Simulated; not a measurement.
**Single-point calculation, with input and output: CF₃**

CF₃ (molecule in a box, 4 atoms in the cell), computed with DFT PBE+D3(BJ), scalar-relativistic, plane waves, PAW, spin-polarised.

The structure derives from an entry of the Crystallography Open Database. It belongs to a series of runs on one base structure; here: the molecular layer at its places in the relaxed adsorbed structure. Figures and captions count atoms from 1; the log counts them from 0 in places.

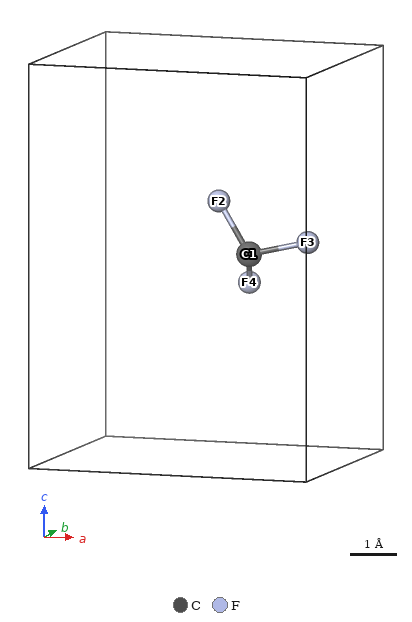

Fig. 1: The structure as given in the input (ball-and-stick view of the cell of the calculation, with the vacuum cut short, seen slightly off an axis; atoms are numbered from 1 in the order of the input).

Input:
```yaml
crystal:
  lattice:
    - [6.3931260388, 0.0, 0.0]
    - [0.0, 5.2085710424, 0.0]
    - [0.0, 0.0, 27.8418614469]
  atoms:
    - { symbol: C, position: [0.5615291742, 0.8380066587, 0.7017395375], spin: 1.0 }
    - { symbol: F, position: [0.4490833036, 0.8502489021, 0.7424284249] }
    - { symbol: F, position: [0.7659930973, 0.8644540937, 0.7125501212] }
    - { symbol: F, position: [0.5058577515, 1.0426954058, 0.673673425] }
basis:
  ecutwfc: 420
kpoints:
  mp_grid: { grid: [3, 3, 1] }
hamiltonian:
  xc: pbe
  dispersion: d3bj
scf:
  occupations: { method: gaussian, width: 0.05 }
output:
  forces: true
  eigenvalues: true
  populations: true
  write_density: true
  volumetric_format: npy
magnetization:
  spin_polarized: true
efield:
  axis: 3
  dipole_correction: true
  ramp_width: 0.04
```

Launch command:
```bash
dft run input.yaml --threads 8 --pin off --max-ram 20480MiB --backend cpu --events-out ev --progress --plain --runs-dir out
```

What the program printed:
```
Engine: dft, x86_64-unknown-linux-gnu
Pseudopotentials: kind: paw
Pseudopotential: C, paw, valence charge 4, recommended cutoff 420 eV (normal), C.paw
Pseudopotential: F, paw, valence charge 7, recommended cutoff 420 eV (normal), F.paw
Functional definition: PBE
  parameter kappa = 0.804
  parameter beta = 0.06672455060314922
  exchange = pbe_x(kappa = kappa, mu = beta*pi^2/3)
  correlation = pbe_c(beta = beta)
Crystal: 4 atoms, lattice volume = 927.108 Å³
Basis set: ecut = 420 eV, 18185 PW (Γ), exchange–correlation on 90×72×384 points (8 copies of the dense FFT grid, shifted against one another)
Bands: 17, of which v1, the nominal top of the filled ones, is band 13 counted from 1 (12 counted from 0)
Symmetry: 1 space group operations
k-points: 5 of 9 (time reversal used)
Non-local potential: C, projectors of the file, l = 0: 2, l = 1: 2, l = 2: 1
Non-local potential: F, projectors of the file, l = 0: 2, l = 1: 2, l = 2: 1
PAW form: soft (Blöchl's): semilocal exchange-correlation on the pseudo side does not see the compensation charge
PAW one-centre angular grid: C, 110 points (default); XC on 64 Gauss nodes
PAW one-centre angular grid: F, 110 points (default); XC on 64 Gauss nodes
Initial density: superposition of atomic densities (neutral atoms: chi_scale 0, normalization atom)
Starting moments: Σ|m| = 1 μB on 1 of 4 sites
Initial wavefunctions: pseudopotential atomic-orbital guess
Functional: x = pbe(κ = 0.804, μ = 0.2195149727645171), c = pbe(β = 0.06672455060314922)
SCF iter   1: F=—  HF=-2672.974230 eV  |F-HF|=—  |Δ(HF+E_count)|=         —  Δρ=1.52e-2 (↑1.52e-2 ↓1.19e-2)  dr2=3.08e0  dr2_m=3.41e-1  M=1.000 μB ∫|m|=1.034 μB  β_m=0.30  ethr=3.10e-3  p=0.000 e·Å  D=1.00e-8 V/Å  ΔV_dip=-0.00 eV  dr2_dipole=3.82e-4  V_vac-E_F(+/−)=6.22/6.22 eV  ⟨swp⟩=7.6  Hψ=1071  notcnv=0
efield: sawtooth ramp at fractional position 0.1881 (placed from the atoms, in the widest stretch of the axis that holds none; the zero of the levels goes with the place), width 0.0400; the density the first Hamiltonian is built on has a dipole p = 0.000 e·Å; the dipole correction subtracts the counter field D = 1.00e-8 V/Å, which shifts the + side's vacuum level by -0.00 eV against the − side's; the planar-averaged density in the ramp window peaks in size at 6.8e-8 e/Å³
preconditioner: auto → Resta (q_TF=auto, 1.494 Å⁻¹)  ε∞=1.2  [insulator: Δε(μ)=0.841 eV  Ē_g=13.270 eV  σ=0.050 eV  W_gap=1.00  n_scr=44 (ndim 8)  ℏωp=5.3 eV  f_vac=0.895  D(μ)=0.00/eV (n_scr^D=0)  ε∞_Penn≈1.2  vacuum switching on, ρ_ref=1.3e-2 e/Å³]
spin=Collinear: Resta preconditioning applied to the charge; magnetization (m = ρ↑ − ρ↓) channel mixes plain (no charge-response kernel on spin).
SCF iter   2: F=—  HF=-2672.348316 eV  |F-HF|=—  |Δ(HF+E_count)|=   6.26e-1  Δρ=8.39e-3 (↑8.39e-3 ↓7.06e-3)  dr2=3.17e-1  dr2_m=1.86e-1  M=1.000 μB ∫|m|=1.033 μB  β_m=0.30  ethr=3.10e-3  p=-0.018 e·Å  D=-3.43e-3 V/Å  ΔV_dip=0.10 eV  dr2_dipole=1.27e-5  V_vac-E_F(+/−)=6.40/6.31 eV  ⟨swp⟩=2.9  Hψ=430  notcnv=0  defer=3  κ⁻¹=1.0e0(r=1)
SCF iter   3: F=—  HF=-2672.399105 eV  |F-HF|=—  |Δ(HF+E_count)|=   5.08e-2  Δρ=5.48e-3 (↑5.48e-3 ↓4.99e-3)  dr2=1.08e-1  dr2_m=1.01e-1  M=1.000 μB ∫|m|=1.033 μB  β_m=0.30  ethr=1.27e-3  p=-0.014 e·Å  D=-2.69e-3 V/Å  ΔV_dip=0.07 eV  dr2_dipole=5.26e-6  V_vac-E_F(+/−)=6.26/6.18 eV  ⟨swp⟩=1.5  Hψ=258  notcnv=0  defer=5  κ⁻¹=1.5e-2(r=2)
SCF iter   4: F=—  HF=-2672.441002 eV  |F-HF|=—  |Δ(HF+E_count)|=   4.19e-2  Δρ=2.61e-3 (↑2.52e-3 ↓2.61e-3)  dr2=2.67e-3  dr2_m=5.42e-2  M=1.000 μB ∫|m|=1.029 μB  β_m=0.30  ethr=4.30e-4  p=-0.008 e·Å  D=-1.52e-3 V/Å  ΔV_dip=0.04 eV  dr2_dipole=5.09e-6  V_vac-E_F(+/−)=6.03/5.99 eV  ⟨swp⟩=2.3  Hψ=276  notcnv=0  defer=5  κ⁻¹=2.4e-4(r=3)
SCF iter   5: F=—  HF=-2672.470094 eV  |F-HF|=—  |Δ(HF+E_count)|=   2.91e-2  Δρ=1.92e-3 (↑1.88e-3 ↓1.92e-3)  dr2=6.16e-4  dr2_m=3.03e-2  M=1.000 μB ∫|m|=1.029 μB  β_m=0.30  ethr=1.07e-5  p=-0.011 e·Å  D=-2.09e-3 V/Å  ΔV_dip=0.06 eV  dr2_dipole=1.31e-6  V_vac-E_F(+/−)=6.04/5.98 eV  ⟨swp⟩=2.0  Hψ=308  notcnv=0  defer=5  κ⁻¹=2.0e-4(r=4)
SCF iter   6: F=—  HF=-2672.486541 eV  |F-HF|=—  |Δ(HF+E_count)|=   1.64e-2  Δρ=1.42e-3 (↑1.42e-3 ↓1.42e-3)  dr2=4.62e-5  dr2_m=1.71e-2  M=1.000 μB ∫|m|=1.029 μB  β_m=0.30  ethr=2.46e-6  p=-0.013 e·Å  D=-2.60e-3 V/Å  ΔV_dip=0.07 eV  dr2_dipole=2.94e-9  V_vac-E_F(+/−)=6.04/5.97 eV  ⟨swp⟩=2.0  Hψ=295  notcnv=0  defer=5  κ⁻¹=7.4e-6(r=5)
SCF iter   7: F=—  HF=-2672.496031 eV  |F-HF|=—  |Δ(HF+E_count)|=   9.49e-3  Δρ=1.07e-3 (↑1.07e-3 ↓1.06e-3)  dr2=3.49e-5  dr2_m=9.65e-3  M=1.000 μB ∫|m|=1.029 μB  β_m=0.30  ethr=1.85e-7  p=-0.014 e·Å  D=-2.64e-3 V/Å  ΔV_dip=0.07 eV  dr2_dipole=8.74e-8  V_vac-E_F(+/−)=6.02/5.95 eV  ⟨swp⟩=3.0  Hψ=372  notcnv=0  defer=5  κ⁻¹=2.2e-6(r=6)
SCF iter   8: F=—  HF=-2672.501422 eV  |F-HF|=—  |Δ(HF+E_count)|=   5.39e-3  Δρ=8.05e-4 (↑8.05e-4 ↓8.01e-4)  dr2=2.90e-5  dr2_m=5.47e-3  M=1.000 μB ∫|m|=1.029 μB  β_m=1.20  ethr=1.40e-7  p=-0.014 e·Å  D=-2.71e-3 V/Å  ΔV_dip=0.08 eV  dr2_dipole=1.15e-7  V_vac-E_F(+/−)=6.01/5.94 eV  ⟨swp⟩=3.0  Hψ=406  notcnv=0  defer=5
Mixer restart at iter 8: flushing history
spin-set hold released at iteration 8 (site moments contracting): the magnetisation degrees of freedom join the quasi-Newton model from the next iteration; the mixer history was flushed
SCF iter   9: F=—  HF=-2672.508198 eV  |F-HF|=—  |Δ(HF+E_count)|=   6.78e-3  Δρ=1.44e-4 (↑9.31e-5 ↓1.44e-4)  dr2=2.64e-4  dr2_m=6.00e-5  M=1.000 μB ∫|m|=1.032 μB  β_m=0.30  ethr=1.16e-7  p=-0.014 e·Å  D=-2.77e-3 V/Å  ΔV_dip=0.08 eV  dr2_dipole=1.19e-6  V_vac-E_F(+/−)=5.96/5.89 eV  ⟨swp⟩=3.5  Hψ=447  notcnv=0  defer=5
density mixer auto → msr1: gapped (density of states about μ 0.04 of a free-electron gas's, 44 screened modes)
SCF iter  10: F=—  HF=-2672.508323 eV  |F-HF|=—  |Δ(HF+E_count)|=   1.26e-4  Δρ=9.44e-5 (↑4.66e-5 ↓9.44e-5)  dr2=3.84e-5  dr2_m=3.13e-5  M=1.000 μB ∫|m|=1.032 μB  β_m=0.48  ethr=1.16e-7  p=-0.015 e·Å  D=-2.96e-3 V/Å  ΔV_dip=0.08 eV  dr2_dipole=1.59e-7  V_vac-E_F(+/−)=5.97/5.89 eV  ⟨swp⟩=2.0  Hψ=327  notcnv=0  defer=5
SCF iter  11: F=—  HF=-2672.508496 eV  |F-HF|=—  |Δ(HF+E_count)|=   1.72e-4  Δρ=5.64e-5 (↑5.64e-5 ↓3.46e-5)  dr2=3.06e-5  dr2_m=9.94e-6  M=1.000 μB ∫|m|=1.032 μB  β_m=0.52  ethr=1.16e-7  p=-0.016 e·Å  D=-3.04e-3 V/Å  ΔV_dip=0.08 eV  dr2_dipole=5.00e-8  V_vac-E_F(+/−)=5.98/5.89 eV  ⟨swp⟩=2.0  Hψ=268  notcnv=0  defer=5
SCF iter  12: F=—  HF=-2672.508536 eV  |F-HF|=—  |Δ(HF+E_count)|=   4.06e-5  Δρ=1.75e-5 (↑1.72e-5 ↓1.75e-5)  dr2=2.91e-7  dr2_m=2.43e-6  M=1.000 μB ∫|m|=1.032 μB  β_m=0.72  ethr=1.16e-7  p=-0.016 e·Å  D=-3.10e-3 V/Å  ΔV_dip=0.09 eV  dr2_dipole=5.82e-10  V_vac-E_F(+/−)=5.98/5.89 eV  ⟨swp⟩=2.3  Hψ=290  notcnv=0  defer=5
SCF iter  13: F=—  HF=-2672.508540 eV  |F-HF|=—  |Δ(HF+E_count)|=   3.96e-6  Δρ=5.16e-6 (↑4.99e-6 ↓5.16e-6)  dr2=1.85e-7  dr2_m=1.70e-7  M=1.000 μB ∫|m|=1.032 μB  β_m=0.73  ethr=4.00e-10  p=-0.016 e·Å  D=-3.09e-3 V/Å  ΔV_dip=0.09 eV  dr2_dipole=8.70e-11  V_vac-E_F(+/−)=5.98/5.90 eV  ⟨swp⟩=13.1  Hψ=1068  notcnv=0
iter 14 did not close the SCF: its close was put off for a magnetic moment that had not settled (scf_convergence_deferred on its scf_iter line)
SCF iter  14: F=-2672.508540 eV  HF=-2672.508540 eV  |F-HF|=8.35e-8  |Δ(HF+E_count)|=   8.33e-8  Δρ=2.30e-6 (↑2.09e-6 ↓2.30e-6)  dr2=9.53e-8  dr2_m=9.61e-9  M=1.000 μB ∫|m|=1.032 μB  β_m=0.63  ethr=4.00e-10  p=-0.016 e·Å  D=-3.09e-3 V/Å  ΔV_dip=0.09 eV  dr2_dipole=7.13e-10  V_vac-E_F(+/−)=5.98/5.89 eV  ⟨swp⟩=3.5  Hψ=763  notcnv=0
SCF iter  15: F=-2672.508540 eV  HF=-2672.508540 eV  |F-HF|=8.66e-9  |Δ(HF+E_count)|=   1.87e-8  Δρ=7.85e-7 (↑7.16e-7 ↓7.85e-7)  dr2=1.04e-8  dr2_m=1.12e-9  M=1.000 μB ∫|m|=1.032 μB  ethr=3.81e-10  p=-0.016 e·Å  D=-3.08e-3 V/Å  ΔV_dip=0.09 eV  dr2_dipole=4.48e-11  V_vac-E_F(+/−)=5.98/5.90 eV  ⟨swp⟩=2.8  Hψ=663  notcnv=0
SCF 1 converged in 15 iterations: F = -2672.508540 eV  dr2 = 1.04e-8
  greatest PAW one-centre occupation: 0.935 electrons in one spin orbital (limit 2), on the F atom at site 1 (counted from 0), in its partial waves of l = 0
```

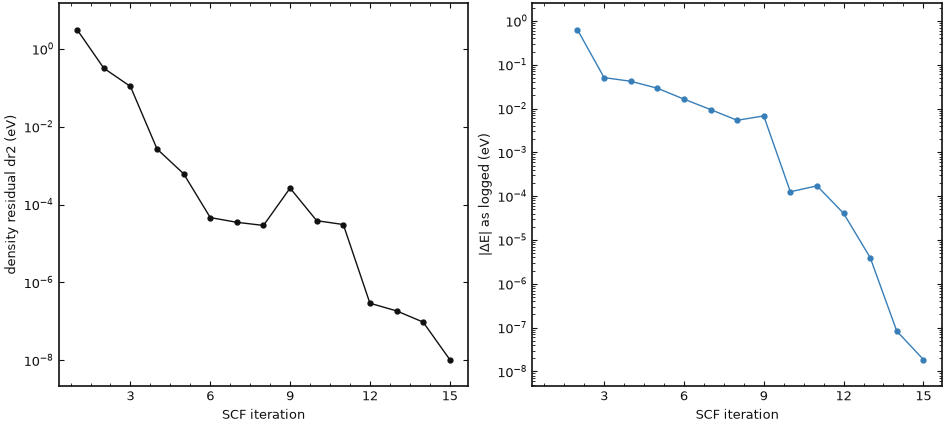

Fig. 2: Convergence of the self-consistent field: density residual dr2 and size of the energy change against the SCF iteration. The residual comes down, with one marked jump up, by a factor of about 9, at step 9.

```
SCF converged after 15 iterations
Magnetization: 1.0000 μB (13.0000 up, 12.0000 down)
Absolute magnetization: 1.0338 μB (∫|ρ↑−ρ↓|, with the PAW one-centre terms)
Spin contamination: 0.0015 ħ² per cell (⟨S²⟩ above its minimum at these occupations)
Per-site moments (μB) at R_I (Å): [(0.26285641031450907, 0.554074306679915), (0.07210901055118418, 0.554074306679915), (0.07221143972672663, 0.5562246698727431), (0.07248464895294439, 0.5646772120129365)]
Free energy (F): -2672.508540 eV
Harris-Foulkes:  -2672.508540 eV  (|F-HF|=8.66e-9)
Internal energy: -2672.508540 eV  (E = F + TS)
E sigma→0 (E₀):  -2672.508540 eV
Fermi energy:    -5.516663 eV
Dipole field:    D = -0.003085 V/Å  (p = -0.015808 e·Å, saw-weighted, corrected)
Work function:   Φ+ = 5.9809 eV   Φ− = 5.8950 eV
Levels:          The Fermi level and band energies are counted from a zero that moves with the ramp; work functions are not
--- Per-component energies (eV) ---
  E_band       = -423.185379
  E_kinetic    = 700.226811
  E_local      = -10010.208730  (includes V_loc(G=0)·N_el)
  E_nonlocal   = 245.735303
  E_hartree    = 4602.056324
  E_xc         = -282.555864
  E_vxc        = -359.924035  (∫ρ·V_xc dr)
  E_paw        = -699.331476  (= ΣΔE_a)
  E_vpaw       = -203.135740  (= ΣTr[D̂ρ^β])
  E_aug_tail   = 0.006137  (compensation charges beyond the density's cutoff)
  E_efield     = 0.000024  (sawtooth field / dipole correction)
  E_vefield    = 0.000586  (∫n·V_field dr)
  E_ewald      = 2771.604859
  E_disp       = -0.041930  (pairwise vdW)
  E_smearing   = -0.000000  (= −TS)
  E_closure    = 0.000000  (closes the sum)
  Σ components = -2672.508540   (vs F -2672.508540, Δ=0.00e0)
--- Forces (eV/Å), atoms counted from 1 ---
  atom   1  C      0.31122948     2.36391432     0.67522568
  atom   2  F      0.10325113    -0.58102867    -0.50301971
  atom   3  F     -0.48968650    -0.62349839    -0.30752938
  atom   4  F      0.07523659    -1.15931256     0.13525630
  max |Σ_I F_I| component: 7.47e-5 eV/Å
--- Band table (eV; the first three rows and the last of 10) ---
  k-point 0 ↑: bands = ["-33.2122", "-31.1590", "-30.8985", "-17.4960", "-14.8023", "-14.7046", "-13.6017", "-11.4278", "-11.4242", "-10.5634", "-10.4573", "-9.8995", "-6.7383", "-0.5377", "0.1186", "0.4414", "0.7832"]
  k-point 1 ↑: bands = ["-33.2118", "-31.1589", "-30.8988", "-17.5006", "-14.8016", "-14.7021", "-13.6215", "-11.4301", "-11.4278", "-10.5618", "-10.4517", "-9.8993", "-6.6470", "-0.0045", "0.7019", "1.0516", "1.3712"]
  k-point 2 ↑: bands = ["-33.2121", "-31.1593", "-30.8985", "-17.4938", "-14.8035", "-14.7020", "-13.5999", "-11.4307", "-11.4274", "-10.5727", "-10.4578", "-9.8974", "-6.7339", "-0.1880", "0.4890", "0.8104", "0.8991"]
  k-point 4 ↓: bands = ["-33.0182", "-30.9815", "-30.7219", "-17.1438", "-14.5733", "-14.4716", "-12.8603", "-11.2744", "-11.2692", "-10.4224", "-10.2971", "-9.8213", "-4.2305", "0.5253", "1.1984", "1.4573", "1.5465"]
--- Löwdin populations: 4 sites ---
  site symbol       q [e]    m [muB]
     0      C      3.2048     0.7310
     1      F      7.1831     0.0809
     2      F      7.1879     0.0808
     3      F      7.2054     0.0801
  spilling = 0.008753 (of n_electrons = 25.000000)
```

File populations.tsv:
```
# site	symbol	l	j	q_up	q_dn
# orbitals = lowdin
# n_electrons = 25.000000
# spilling = 0.008753
0	C	0_2S	-	0.653291	0.379731
0	C	1_2P	-	1.314610	0.857171
1	F	0_2S	-	0.920126	0.918223
1	F	1_2P	-	2.711874	2.632842
2	F	0_2S	-	0.921268	0.919358
2	F	1_2P	-	2.713078	2.634218
3	F	0_2S	-	0.925679	0.923724
3	F	1_2P	-	2.717034	2.638938
```

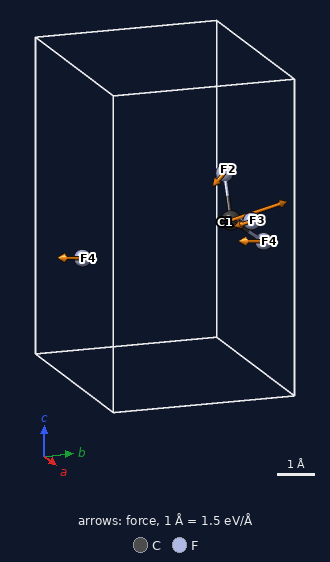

Fig. 3: Forces on the atoms as orange arrows (ball-and-stick view of the cell of the calculation, with the vacuum cut short, seen slightly off an axis; bonded neighbours outside the cell are drawn too; atoms are numbered from 1 in the order of the input). The largest act on C1 (2.48 eV/Å); F4 (1.17 eV/Å); F3 (0.85 eV/Å); F2 (0.78 eV/Å). The geometry is not a stationary point of this energy.

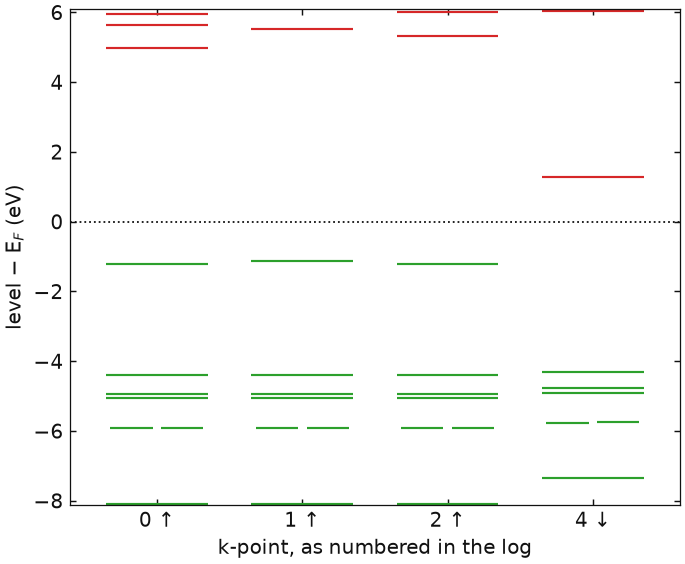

Fig. 4: Kohn–Sham levels near the Fermi level (dotted) at the few k-points that the log prints; levels within 0.02 eV of each other stand side by side. Among these points the highest filled and lowest empty levels are 2.42 eV apart; the gap on the full mesh, 2.25 eV, has an edge at a point that isn't printed.

Summary:

- outcome: converged
- electrons treated: 25
- free energy: −2672.5085 eV
- Fermi energy: −5.517 eV
- gap on the k-point mesh: 2.25 eV
- net moment of the cell: 1.00 μB
- integrated absolute moment: 1.03 μB
- largest force (length of the vector): 2.478 eV/Å
- hardware: 8 threads of Intel Xeon (Granite Rapids), 32 GiB of memory available, shared host
- wall time: 3.2 s (CPU time 22 s)
- peak memory: 1.5 GiB
